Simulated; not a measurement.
# LiTaO3 (R3c): V_Ta, q = −1

Wanted: the geometry of V_Ta at charge −1 in LiTaO3 (R3c), and the states that it brings. We take a cell of 80 host atoms with 1 Ta taken out.

Program: an electronic-structure code. Level of theory: plane-wave PAW DFT, PBEsol; relaxation and single points of a defect supercell at fixed charge in a uniform background. Results are calculated unless marked as measured.

### Step 1. The structure

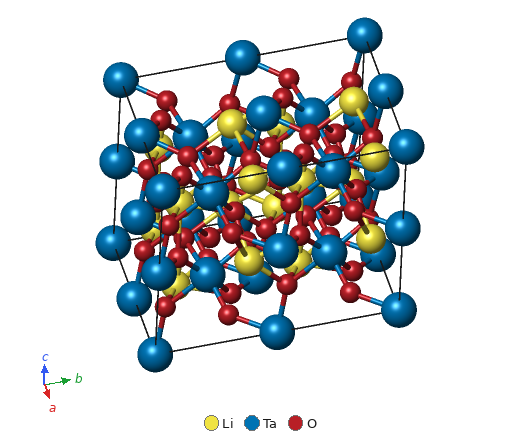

The cell as given, slightly off an axis (lithium yellow, tantalum blue, oxygen red). Bonds to atoms that aren't drawn are left out. Some periodic images of atoms are drawn too.

The cell holds 79 atoms: 16 Li, 15 Ta and 48 O. Its edges and angles: a = 10.934 Å, b = 10.934 Å, c = 10.934 Å, α = 56.1°, β = 56.1°, γ = 56.1°. It derives from LiTaO3 (space group R3c). Nearest the centre at fractional (0.500, 0.500, 0.500): O55 at 1.92 Å, O67 at 1.92 Å, O36 at 1.92 Å, O29 at 2.06 Å, O48 at 2.06 Å, O14 at 2.06 Å, Li2 at 2.99 Å, Li30 at 3.05 Å. The cell carries charge −1.

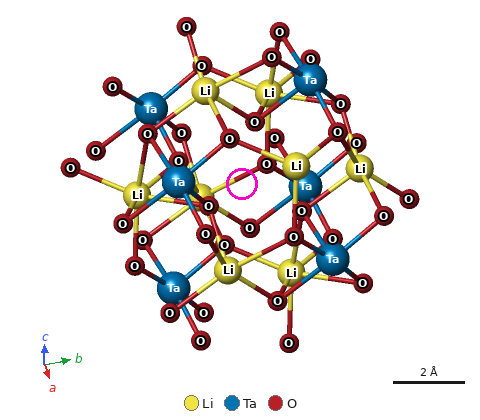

The atoms within 5 Å of the centre. A ring marks the centre wherever it is empty.

As a file:

```xyz
79
Lattice="5.1392 2.9671 9.1830 -5.1392 2.9671 9.1830 0.0000 -5.9342 9.1830" Properties=species:S:1:pos:R:3 pbc="T T T"
Li    0.0000    0.0000    3.8900
Li    0.0000    0.0000   10.7772
Ta    0.0000    0.0000    6.8761
O     0.6359    1.5305    7.8359
O    -0.9262    1.2690    5.5401
O     1.5621    0.1676    5.5401
O    -0.6359   -1.4367    5.5401
O    -1.6434   -0.2145    7.8359
O     1.0075   -1.3160    7.8359
Li    0.0000   -2.9671    8.4815
Li    0.0000   -2.9671   15.3687
Ta    0.0000   -2.9671   18.3549
Ta    0.0000   -2.9671   11.4676
O     0.6359   -1.4367   12.4274
O    -0.9262   -1.6981   10.1316
O     1.5621   -2.7995   10.1316
O    -0.6359   -4.4038   10.1316
O    -1.6434   -3.1816   12.4274
O     1.0075   -4.2831   12.4274
Li   -2.5696    1.4836    8.4815
Li   -2.5696    1.4836   15.3687
Ta   -2.5696    1.4836   18.3549
Ta   -2.5696    1.4836   11.4676
O    -1.9337    3.0140   12.4274
O    -3.4958    2.7526   10.1316
O    -1.0075    1.6512   10.1316
O    -3.2055    0.0469   10.1316
O    -4.2130    1.2690   12.4274
O    -1.5621    0.1676   12.4274
Li   -2.5696   -1.4836   13.0730
Li   -2.5696   -1.4836   19.9602
Ta   -2.5696   -1.4836   22.9464
Ta   -2.5696   -1.4836   16.0591
O    -1.9337    0.0469   17.0189
O    -3.4958   -0.2145   14.7231
O    -1.0075   -1.3160   14.7231
O    -3.2055   -2.9202   14.7231
O    -4.2130   -1.6981   17.0189
O    -1.5621   -2.7995   17.0189
Li    2.5696    1.4836    8.4815
Li    2.5696    1.4836   15.3687
Ta    2.5696    1.4836   18.3549
Ta    2.5696    1.4836   11.4676
O     3.2055    3.0140   12.4274
O     1.6434    2.7526   10.1316
O     4.1317    1.6512   10.1316
O     1.9337    0.0469   10.1316
O     0.9262    1.2690   12.4274
O     3.5771    0.1676   12.4274
Li    2.5696   -1.4836   13.0730
Li    2.5696   -1.4836   19.9602
Ta    2.5696   -1.4836   22.9464
Ta    2.5696   -1.4836   16.0591
O     3.2055    0.0469   17.0189
O     1.6434   -0.2145   14.7231
O     4.1317   -1.3160   14.7231
O     1.9337   -2.9202   14.7231
O     0.9262   -1.6981   17.0189
O     3.5771   -2.7995   17.0189
Li    0.0000    2.9671   13.0730
Li    0.0000    2.9671   19.9602
Ta    0.0000    2.9671   22.9464
Ta    0.0000    2.9671   16.0591
O     0.6359    4.4976   17.0189
O    -0.9262    4.2362   14.7231
O     1.5621    3.1347   14.7231
O    -0.6359    1.5305   14.7231
O    -1.6434    2.7526   17.0189
O     1.0075    1.6512   17.0189
Li    0.0000    0.0000   17.6645
Li    0.0000    0.0000   24.5517
Ta    0.0000    0.0000   27.5379
Ta    0.0000    0.0000   20.6506
O     0.6359    1.5305   21.6104
O    -0.9262    1.2690   19.3146
O     1.5621    0.1676   19.3146
O    -0.6359   -1.4367   19.3146
O    -1.6434   -0.2145   21.6104
O     1.0075   -1.3160   21.6104
```

Known beforehand: the electronic dielectric constant, (5.06, 5.06, 5.17), and the static one, (42.66, 42.66, 37.55), from a response run on this crystal (DFPT, PBEsol) at that run's own cell.

The cell's shortest repeat is 10.3 Å.

### Step 2. Geometry, PBEsol

Random displacements of about 0.05 Å break the site symmetry at the start, so that the relaxation can reach a distorted minimum if there is one. Forces are taken at one point at (¼, ¼, ¼). The cell holds 1 electron more than the neutral one, with a uniform background that keeps it neutral on the whole.

A first try with fixed occupations did not converge (80 cycles in all, 53 s). This run has a Fermi–Dirac width of 0.01 eV.

The input, qm1.relax_smeared/input.yaml:

```yaml
crystal:
  lattice:
    - [2.56960308, 1.48356101, 4.59149847]
    - [-2.56960308, 1.48356101, 4.59149847]
    - [0.0, -2.96712207, 4.59149845]
  atoms:
    - { symbol: Li, position: [0.28240328, 0.28240328, 0.28240328] }
    - { symbol: Li, position: [0.78240328, 0.78240328, 0.78240328] }
    - { symbol: Ta, position: [0.99919127, 0.99919127, 0.99919127] }
    - { symbol: Ta, position: [0.49919127, 0.49919127, 0.49919127] }
    - { symbol: O, position: [0.86454189, 0.61706691, 0.22499564] }
    - { symbol: O, position: [0.36454189, 0.72499564, 0.11706691] }
    - { symbol: O, position: [0.72499564, 0.11706691, 0.36454189] }
    - { symbol: O, position: [0.11706691, 0.36454189, 0.72499564] }
    - { symbol: O, position: [0.22499564, 0.86454189, 0.61706691] }
    - { symbol: O, position: [0.61706691, 0.22499564, 0.86454189] }
  supercell: [2, 2, 2]
  defects: [{ vacancy: 2 }]
total_charge: -1
basis:
  ecutwfc: 420
  xc_grid: 2
hamiltonian:
  xc: pbesol
kpoints:
  mp_grid: { grid: [1, 1, 1], shift: [0.25, 0.25, 0.25] }
scf:
  occupations: { method: fermi_dirac, width: 0.01 }
  max_iter: 80
output:
  forces: true
  charged_corrections:
    epsilon: [5.06, 5.06, 5.17]
    static_epsilon: [42.66, 42.66, 37.55]
relax:
  f_tol: 0.02
  max_steps: 80
  random_displacement: { amplitude: 0.05, seed: 4963 }
checkpoint:
  write: "../qm1.relax_smeared.run"
  compress: false
  write_wavefunctions: true
  write_every: 100000
```

The run is started by

```
dft run input.yaml --threads 4 --pin off --max-ram 14131MiB --backend cpu --events-out ev --progress --plain --runs-dir out
```

Numbers of over 12 decimals in the logs are rounded to 6 here.

The program printed:

```text
[... repeated set-up lines and file paths are left out, and long positions are rounded to six places ...]
Engine: dft, aarch64-unknown-linux-gnu
Pseudopotentials: kind: paw
Pseudopotential: Li, paw, valence charge 3, recommended cutoff 420 eV (normal), Li.paw
Pseudopotential: Ta, paw, valence charge 13, recommended cutoff 420 eV (normal), Ta.paw
Pseudopotential: O, paw, valence charge 6, recommended cutoff 420 eV (normal), O.paw
Functional definition: PBEsol
  exchange = pbesol_x
  correlation = pbesol_c
Crystal: 79 atoms, lattice volume = 840.170 Å³
Basis set: ecut = 420 eV, 16399 PW (Γ), exchange–correlation on 150×150×150 points (8 copies of the dense FFT grid, shifted against one another)
Bands: 345, of which v1, the nominal top of the filled ones, is band 266 counted from 1 (265 counted from 0)
Symmetry: 1 space group operations
k-points: 1
Non-local potential: Li, projectors of the file, l = 0: 3, l = 1: 2, l = 2: 1
Non-local potential: Ta, projectors of the file, l = 0: 3, l = 1: 2, l = 2: 2, l = 3: 1
Non-local potential: O, projectors of the file, l = 0: 2, l = 1: 2, l = 2: 1
PAW form: soft (Blöchl's): semilocal exchange-correlation on the pseudo side does not see the compensation charge
PAW frozen core: Ta, regenerated for the run's functional, and the local potential with it (the file was generated under x = pbe(κ = 0.804, μ = 0.219515), c = pbe(β = 0.066725))
PAW frozen core: O, regenerated for the run's functional, and the local potential with it (the file was generated under x = pbe(κ = 0.804, μ = 0.219515), c = pbe(β = 0.066725))
PAW one-centre angular grid: Li, 110 points (default); XC on 64 Gauss nodes
PAW one-centre angular grid: Ta, 590 points (default); XC on 64 Gauss nodes
PAW one-centre angular grid: O, 110 points (default); XC on 64 Gauss nodes
Initial density: superposition of atomic densities (neutral atoms scaled as one to the charged cell's electrons: chi_scale 0, normalization atom), corrected by the library's trained network
Initial wavefunctions: pseudopotential atomic-orbital guess
Functional: x = pbesol(κ = 0.804, μ = 0.123457), c = pbesol(β = 0.046)
SCF iter   1: F=—  HF=-177334.689210 eV  |F-HF|=—  |Δ(HF+E_count)|=         —  Δρ=3.21e-2  dr2=9.88e0  ethr=1.77e-3  ⟨swp⟩=6.0  Hψ=1297  notcnv=0  defer=67
preconditioner: auto → LDOS  [insulator: Δε(μ)=0.093 eV  Ē_g=12.251 eV  σ=0.010 eV  W_gap=0.98  n_scr=222 (ndim 8)  ℏωp=25.0 eV  f_vac=0.021  D(μ)=3.91/eV (n_scr^D=14)  ε∞_Penn≈5.2  β→1.0]
SCF iter   2: F=—  HF=-177337.005401 eV  |F-HF|=—  |Δ(HF+E_count)|=    2.32e0  Δρ=5.33e-2  dr2=1.85e1  ethr=1.77e-3  ⟨swp⟩=2.0  Hψ=575  notcnv=0  defer=72
SCF iter   3: F=—  HF=-177334.655874 eV  |F-HF|=—  |Δ(HF+E_count)|=    2.35e0  Δρ=3.62e-2  dr2=1.05e1  ethr=1.77e-3  ⟨swp⟩=2.0  Hψ=422  notcnv=0  defer=72
SCF iter   4: F=—  HF=-177333.815639 eV  |F-HF|=—  |Δ(HF+E_count)|=   8.40e-1  Δρ=1.11e-2  dr2=8.37e-1  ethr=1.77e-3  ⟨swp⟩=1.0  Hψ=397  notcnv=0  defer=72
SCF iter   5: F=—  HF=-177333.850573 eV  |F-HF|=—  |Δ(HF+E_count)|=   3.49e-2  Δρ=1.76e-2  dr2=1.46e0  ethr=1.57e-4  ⟨swp⟩=2.0  Hψ=428  notcnv=0  defer=72
SCF iter   6: F=—  HF=-177333.801066 eV  |F-HF|=—  |Δ(HF+E_count)|=   4.95e-2  Δρ=1.13e-2  dr2=8.64e-1  ethr=1.57e-4  ⟨swp⟩=1.0  Hψ=273  notcnv=0  defer=72
SCF iter   7: F=—  HF=-177333.784317 eV  |F-HF|=—  |Δ(HF+E_count)|=   1.67e-2  Δρ=7.70e-3  dr2=5.83e-1  ethr=1.57e-4  ⟨swp⟩=1.0  Hψ=273  notcnv=0  defer=72
SCF iter   8: F=—  HF=-177333.795577 eV  |F-HF|=—  |Δ(HF+E_count)|=   1.13e-2  Δρ=1.37e-2  dr2=1.67e0  ethr=1.10e-4  ⟨swp⟩=1.0  Hψ=273  notcnv=0  defer=72  recentre
SCF iter   9: F=—  HF=-177333.778468 eV  |F-HF|=—  |Δ(HF+E_count)|=   1.71e-2  Δρ=6.43e-3  dr2=4.55e-1  ethr=1.10e-4  ⟨swp⟩=1.0  Hψ=273  notcnv=0  defer=72
SCF iter  10: F=—  HF=-177333.776513 eV  |F-HF|=—  |Δ(HF+E_count)|=   1.95e-3  Δρ=5.05e-3  dr2=2.99e-1  ethr=8.54e-5  ⟨swp⟩=1.0  Hψ=273  notcnv=0  defer=72
SCF iter  11: F=—  HF=-177333.774477 eV  |F-HF|=—  |Δ(HF+E_count)|=   2.04e-3  Δρ=4.65e-3  dr2=2.15e-1  ethr=5.62e-5  ⟨swp⟩=1.0  Hψ=273  notcnv=0  defer=72
SCF iter  12: F=—  HF=-177333.771109 eV  |F-HF|=—  |Δ(HF+E_count)|=   3.37e-3  Δρ=2.72e-3  dr2=1.04e-1  ethr=4.04e-5  ⟨swp⟩=1.0  Hψ=273  notcnv=0  defer=72
SCF iter  13: F=—  HF=-177333.769634 eV  |F-HF|=—  |Δ(HF+E_count)|=   1.48e-3  Δρ=2.40e-3  dr2=9.06e-2  ethr=1.95e-5  ⟨swp⟩=1.0  Hψ=273  notcnv=0  defer=72
SCF iter  14: F=—  HF=-177333.767991 eV  |F-HF|=—  |Δ(HF+E_count)|=   1.64e-3  Δρ=2.25e-3  dr2=7.19e-2  ethr=1.70e-5  ⟨swp⟩=1.0  Hψ=273  notcnv=0  defer=72
SCF iter  15: F=—  HF=-177333.766826 eV  |F-HF|=—  |Δ(HF+E_count)|=   1.16e-3  Δρ=2.05e-3  dr2=6.39e-2  ethr=1.35e-5  ⟨swp⟩=1.0  Hψ=273  notcnv=0  defer=72
SCF iter  16: F=—  HF=-177333.766002 eV  |F-HF|=—  |Δ(HF+E_count)|=   8.24e-4  Δρ=2.39e-3  dr2=6.77e-2  ethr=1.20e-5  ⟨swp⟩=1.0  Hψ=397  notcnv=0  defer=72
SCF iter  17: F=—  HF=-177333.765308 eV  |F-HF|=—  |Δ(HF+E_count)|=   6.94e-4  Δρ=1.72e-3  dr2=4.50e-2  ethr=1.20e-5  ⟨swp⟩=1.0  Hψ=273  notcnv=0  defer=72
SCF iter  18: F=—  HF=-177333.763996 eV  |F-HF|=—  |Δ(HF+E_count)|=   1.31e-3  Δρ=1.59e-3  dr2=3.76e-2  ethr=8.47e-6  ⟨swp⟩=1.0  Hψ=273  notcnv=0  defer=72
SCF iter  19: F=—  HF=-177333.763272 eV  |F-HF|=—  |Δ(HF+E_count)|=   7.23e-4  Δρ=1.32e-3  dr2=2.62e-2  ethr=7.07e-6  ⟨swp⟩=1.0  Hψ=273  notcnv=0  defer=72
SCF iter  20: F=—  HF=-177333.761908 eV  |F-HF|=—  |Δ(HF+E_count)|=   1.36e-3  Δρ=1.10e-3  dr2=1.59e-2  ethr=4.92e-6  ⟨swp⟩=2.0  Hψ=276  notcnv=0  defer=72
SCF iter  21: F=—  HF=-177333.760971 eV  |F-HF|=—  |Δ(HF+E_count)|=   9.37e-4  Δρ=8.28e-4  dr2=6.41e-3  ethr=2.99e-6  ⟨swp⟩=1.0  Hψ=273  notcnv=0  defer=72
SCF iter  22: F=—  HF=-177333.761175 eV  |F-HF|=—  |Δ(HF+E_count)|=   2.04e-4  Δρ=7.44e-4  dr2=5.16e-3  ethr=1.20e-6  ⟨swp⟩=1.0  Hψ=273  notcnv=0  defer=72
SCF iter  23: F=—  HF=-177333.761325 eV  |F-HF|=—  |Δ(HF+E_count)|=   1.50e-4  Δρ=6.25e-4  dr2=3.83e-3  ethr=9.70e-7  ⟨swp⟩=1.0  Hψ=273  notcnv=0  defer=72
SCF iter  24: F=—  HF=-177333.761459 eV  |F-HF|=—  |Δ(HF+E_count)|=   1.34e-4  Δρ=6.06e-4  dr2=3.68e-3  ethr=7.20e-7  ⟨swp⟩=1.0  Hψ=273  notcnv=0  defer=72
SCF iter  25: F=—  HF=-177333.761493 eV  |F-HF|=—  |Δ(HF+E_count)|=   3.35e-5  Δρ=5.49e-4  dr2=2.91e-3  ethr=6.91e-7  ⟨swp⟩=1.0  Hψ=273  notcnv=0  defer=72
SCF iter  26: F=—  HF=-177333.761370 eV  |F-HF|=—  |Δ(HF+E_count)|=   1.23e-4  Δρ=3.32e-4  dr2=1.14e-3  ethr=5.46e-7  ⟨swp⟩=1.0  Hψ=273  notcnv=0  defer=72
SCF iter  27: F=—  HF=-177333.761351 eV  |F-HF|=—  |Δ(HF+E_count)|=   1.83e-5  Δρ=2.82e-4  dr2=6.22e-4  ethr=2.14e-7  ⟨swp⟩=1.0  Hψ=273  notcnv=0  defer=72
[...]
relax step  18: F+E_penalty+E_count = -177338.51455651 eV  Δ(F+E_penalty+E_count) = -1.278e-2 eV  max|allowed force component| = 2.139e-1 eV/Å  Δτ_max = 0.0736 Å  (17 SCF iters, dr2 threshold 3.59e-5 eV, accepted)
relax step  19: F+E_penalty+E_count = -177338.52434286 eV  Δ(F+E_penalty+E_count) = -9.786e-3 eV  max|allowed force component| = 1.572e-1 eV/Å  Δτ_max = 0.0839 Å  (17 SCF iters, dr2 threshold 3.53e-5 eV, accepted)
relax step  20: F+E_penalty+E_count = -177338.52859654 eV  Δ(F+E_penalty+E_count) = -4.254e-3 eV  max|allowed force component| = 5.052e-2 eV/Å  Δτ_max = 0.0527 Å  (9 SCF iters, dr2 threshold 1.34e-5 eV, accepted)
relax step  21: F+E_penalty+E_count = -177338.52959382 eV  Δ(F+E_penalty+E_count) = -9.973e-4 eV  max|allowed force component| = 4.048e-2 eV/Å  Δτ_max = 0.0203 Å  (13 SCF iters, accepted)
relax step  22: F+E_penalty+E_count = -177338.52781810 eV  Δ(F+E_penalty+E_count) = +1.776e-3 eV  max|allowed force component| = 5.685e-2 eV/Å  Δτ_max = 0.0243 Å  (14 SCF iters, rejected (line search))
relax step  23: F+E_penalty+E_count = -177338.53046650 eV  Δ(F+E_penalty+E_count) = -8.727e-4 eV  max|allowed force component| = 2.510e-2 eV/Å  Δτ_max = 0.0074 Å  (14 SCF iters, accepted)
relax step  24: F+E_penalty+E_count = -177338.52922431 eV  Δ(F+E_penalty+E_count) = +1.242e-3 eV  max|allowed force component| = 5.611e-2 eV/Å  Δτ_max = 0.0190 Å  (15 SCF iters, rejected (line search))
SCF iter   1: F=—  HF=-177338.536294 eV  |F-HF|=—  |Δ(HF+E_count)|=         —  Δρ=4.71e-3  dr2=2.64e-1  ethr=8.02e-4  ⟨swp⟩=3.0  Hψ=561  notcnv=0  defer=29
SCF iter   2: F=—  HF=-177338.535363 eV  |F-HF|=—  |Δ(HF+E_count)|=   9.32e-4  Δρ=4.71e-3  dr2=1.44e-1  ethr=4.97e-5  ⟨swp⟩=2.0  Hψ=398  notcnv=0  defer=74
SCF iter   3: F=—  HF=-177338.531199 eV  |F-HF|=—  |Δ(HF+E_count)|=   4.16e-3  Δρ=1.77e-3  dr2=1.61e-2  ethr=2.71e-5  ⟨swp⟩=1.0  Hψ=271  notcnv=0  defer=74
SCF iter   4: F=—  HF=-177338.530919 eV  |F-HF|=—  |Δ(HF+E_count)|=   2.80e-4  Δρ=7.42e-4  dr2=6.34e-3  ethr=3.02e-6  ⟨swp⟩=2.0  Hψ=420  notcnv=0  defer=74
SCF iter   5: F=—  HF=-177338.530786 eV  |F-HF|=—  |Δ(HF+E_count)|=   1.33e-4  Δρ=2.35e-4  dr2=7.32e-4  ethr=1.19e-6  ⟨swp⟩=1.0  Hψ=271  notcnv=0  defer=74
SCF iter   6: F=—  HF=-177338.530747 eV  |F-HF|=—  |Δ(HF+E_count)|=   3.91e-5  Δρ=1.43e-4  dr2=2.84e-4  ethr=1.38e-7  ⟨swp⟩=2.0  Hψ=272  notcnv=0  defer=74
SCF iter   7: F=—  HF=-177338.530745 eV  |F-HF|=—  |Δ(HF+E_count)|=   1.34e-6  Δρ=6.84e-5  dr2=5.10e-5  ethr=5.34e-8  ⟨swp⟩=2.0  Hψ=413  notcnv=0  defer=74
SCF iter   8: F=—  HF=-177338.530795 eV  |F-HF|=—  |Δ(HF+E_count)|=   4.94e-5  Δρ=3.86e-5  dr2=1.99e-5  ethr=9.59e-9  ⟨swp⟩=2.0  Hψ=387  notcnv=0  defer=74
SCF iter   9: F=—  HF=-177338.530793 eV  |F-HF|=—  |Δ(HF+E_count)|=   1.67e-6  Δρ=2.43e-5  dr2=5.72e-6  ethr=3.73e-9  ⟨swp⟩=2.0  Hψ=413  notcnv=0  defer=74
SCF iter  10: F=—  HF=-177338.530792 eV  |F-HF|=—  |Δ(HF+E_count)|=   5.06e-7  Δρ=1.18e-5  dr2=1.57e-6  ethr=1.08e-9  ⟨swp⟩=3.0  Hψ=417  notcnv=0  defer=74
SCF iter  11: F=—  HF=-177338.530792 eV  |F-HF|=—  |Δ(HF+E_count)|=   1.64e-7  Δρ=6.34e-6  dr2=4.54e-7  ethr=2.94e-10  ⟨swp⟩=2.0  Hψ=413  notcnv=0  defer=74
SCF iter  12: F=—  HF=-177338.530792 eV  |F-HF|=—  |Δ(HF+E_count)|=   4.95e-8  Δρ=4.33e-6  dr2=1.89e-7  ethr=8.54e-11  ⟨swp⟩=2.0  Hψ=413  notcnv=0  defer=74
SCF iter  13: F=-177338.530792 eV  HF=-177338.530792 eV  |F-HF|=6.23e-8  |Δ(HF+E_count)|=   2.47e-8  Δρ=2.85e-6  dr2=7.55e-8  ethr=1.88e-11  ⟨swp⟩=4.0  Hψ=875  notcnv=0
SCF 25 converged in 13 iterations: F = -177338.530792 eV  dr2 = 7.55e-8
relax step  25: F+E_penalty+E_count = -177338.53079215 eV  Δ(F+E_penalty+E_count) = -3.256e-4 eV  max|allowed force component| = 1.802e-2 eV/Å  Δτ_max = 0.0067 Å  (13 SCF iters, accepted)
NSCF: frozen V_eff on 1 k-points
the band table was solved once a step of the walk had ended and its energy, with any forces and stress, was formed, with the checks that follow a solve (1375 applications of the Hamiltonian). They found nothing against the state; [...]
SCF converged after 13 iterations
Free energy (F): -177338.530792 eV
Harris-Foulkes:  -177338.530792 eV  (|F-HF|=6.23e-8)
Internal energy: -177338.525505 eV  (E = F + TS)
E sigma→0 (E₀):  -177338.528149 eV
Entropy (-TS):   -0.005287 eV (-0.067 meV/atom)
Fermi energy:    7.281108 eV
--- Per-component energies (eV) ---
  E_band       = -4742.374836
  E_kinetic    = 14231.123362
  E_local      = -32782.517616  (includes V_loc(G=0)·N_el)
  E_nonlocal   = 2056.551232
  E_hartree    = 11580.443060
  E_xc         = -6924.449637
  E_vxc        = -7767.671870  (∫ρ·V_xc dr)
  E_paw        = -131725.673898  (= ΣΔE_a)
  E_vpaw       = -3640.866621  (= ΣTr[D̂ρ^β])
  E_aug_tail   = 0.120610  (compensation charges beyond the density's cutoff)
  E_ewald      = -33779.021135
  E_core_change = 4.898517  (= ΣΔE_core)
  E_smearing   = -0.005287  (= −TS)
  E_closure    = -0.000000  (closes the sum)
  E_deformation_potential = -17.576737  (in the stress; not in F)
  Σ components = -177338.530792   (vs F -177338.530792, Δ=0.00e0)
--- Forces (eV/Å), atoms counted from 1 ---
  atom   1  Li    -0.00117899     0.00010727     0.00171219
  atom   2  Li     0.00120003    -0.00037737     0.00018496
  [... 11 atoms left out ...]
  atom  14  O     -0.00009266    -0.00052898     0.00203690
  [... 14 atoms left out ...]
  atom  29  O      0.00305982    -0.00083627    -0.00053509
  atom  30  Li    -0.00134687     0.00063727     0.00052448
  [... 5 atoms left out ...]
  atom  36  O     -0.01290962     0.00172872     0.00658724
  [... 11 atoms left out ...]
  atom  48  O     -0.00315360     0.00169179     0.00080324
  [... 1 atom left out ...]
  atom  50  Li    -0.00051911     0.00124187     0.00017726
  [... 4 atoms left out ...]
  atom  55  O      0.00290633     0.00436902    -0.00575258
  [... 4 atoms left out ...]
  atom  60  Li     0.00055042    -0.00120357     0.00320400
  [... 6 atoms left out ...]
  atom  67  O     -0.00091265    -0.00194545    -0.00426026
  [... 12 atoms left out ...]
  max |Σ_I F_I| component: 3.12e-4 eV/Å
--- Charged-cell corrections in eV (Makov–Payne, q = -1.000 e, ε = [42.660, 42.660, 37.550]) ---
  F (periodic)     = -177338.530792  (uncorrected; the corrections below are reported, never added to it)
  E_corr1          = +0.053693  (monopole, q²α_M/2ε̄L, of the cell on which ε is isotropic)
  F Makov-Payne    = -177338.477099  (F + E_corr1; no measured alignment; for a localised charge, not one spread in a band: unchecked)
  no potential alignment in this run, which stands beside a crystal: run the host's input off dft write-host-input, and read the two finished runs by dft place-levels (neither reads a slab, a wire or a sheet, whose cell leaves a vacuum)
--- Band table (eV) ---
  k-point 0: bands = ["-59.8398", "-59.8370", "-59.8357", "-59.8326", [... 337 left out ...] "17.4718", "17.5248", "17.5548", "17.6084"]
--- Relaxed structure (25 steps of the walk, 22 accepted, 0 SCFs on fresh bases) ---
  F+E_penalty+E_count = -177338.53079215 eV   max|allowed force component| = 1.802e-2 eV/Å
  atoms:
    - { symbol: Li, position: [0.128466, 0.146350, 0.148881] }
    - { symbol: Li, position: [0.417730, 0.417899, 0.415926] }
    [... 11 atoms left out ...]
    - { symbol: O, position: [0.434501, 0.283990, 0.623333] }
    [... 14 atoms left out ...]
    - { symbol: O, position: [0.292323, 0.623942, 0.429876] }
    - { symbol: Li, position: [0.182340, 0.618736, 0.635869] }
    [... 5 atoms left out ...]
    - { symbol: O, position: [0.346664, 0.558291, 0.703553] }
    [... 11 atoms left out ...]
    - { symbol: O, position: [0.620359, 0.433594, 0.288180] }
    [... 1 atom left out ...]
    - { symbol: Li, position: [0.638114, 0.168636, 0.623543] }
    [... 4 atoms left out ...]
    - { symbol: O, position: [0.708872, 0.326567, 0.566502] }
    [... 4 atoms left out ...]
    - { symbol: Li, position: [0.621811, 0.633090, 0.143714] }
    [... 6 atoms left out ...]
    - { symbol: O, position: [0.571146, 0.755138, 0.259429] }
    [... 12 atoms left out ...]
```

Elapsed: 7.4 min, on 4 threads of Arm Neoverse V2, shared host; peak memory 1.9 GiB; 28 min of CPU time.

[end of part 1 of 2]

[Logs are printed without paths, hosts, clocks, repeated set-up lines and the standing remarks that a program may print on its own settings, such as how far it seeks lower states.]

[Hosts, paths, dates, database ids (printed as entryN), source tags and the programs' standing remarks are cut or masked in the printed files.]

[A defect's name tells the site on which it was built; relaxed atoms can leave that site.]

[For some hosts the program warned that the k-mesh of the response run may be too coarse for force constants and the static dielectric constant; such warnings are not shown here.]
